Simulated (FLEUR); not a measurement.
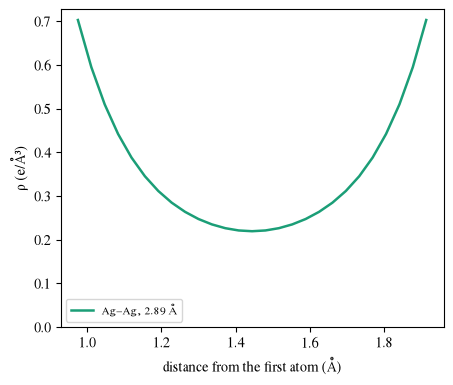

Figure 1: Ag. Electron density along straight lines between neighbouring atoms. The curves leave out the atomic cores.

Space group Fm-3m.

The calculation used FLEUR, FLEUR Kohn-Sham DFT of a periodic cell, PZ, all-electron.

The calculation treats all electrons.

What can be read from the curves?

Answer. Ag–Ag (2.89 Å): ρ is about 0.22 e/Å³ halfway.

Run time: the PZ band structure behind this needed 11 s of wall time on one thread of Arm Neoverse N1. Launch command: `inpgen -f crystal.txt -profile fastHighL; fleur_MPI; fleur_MPI (bands)`. The host was shared with other jobs.
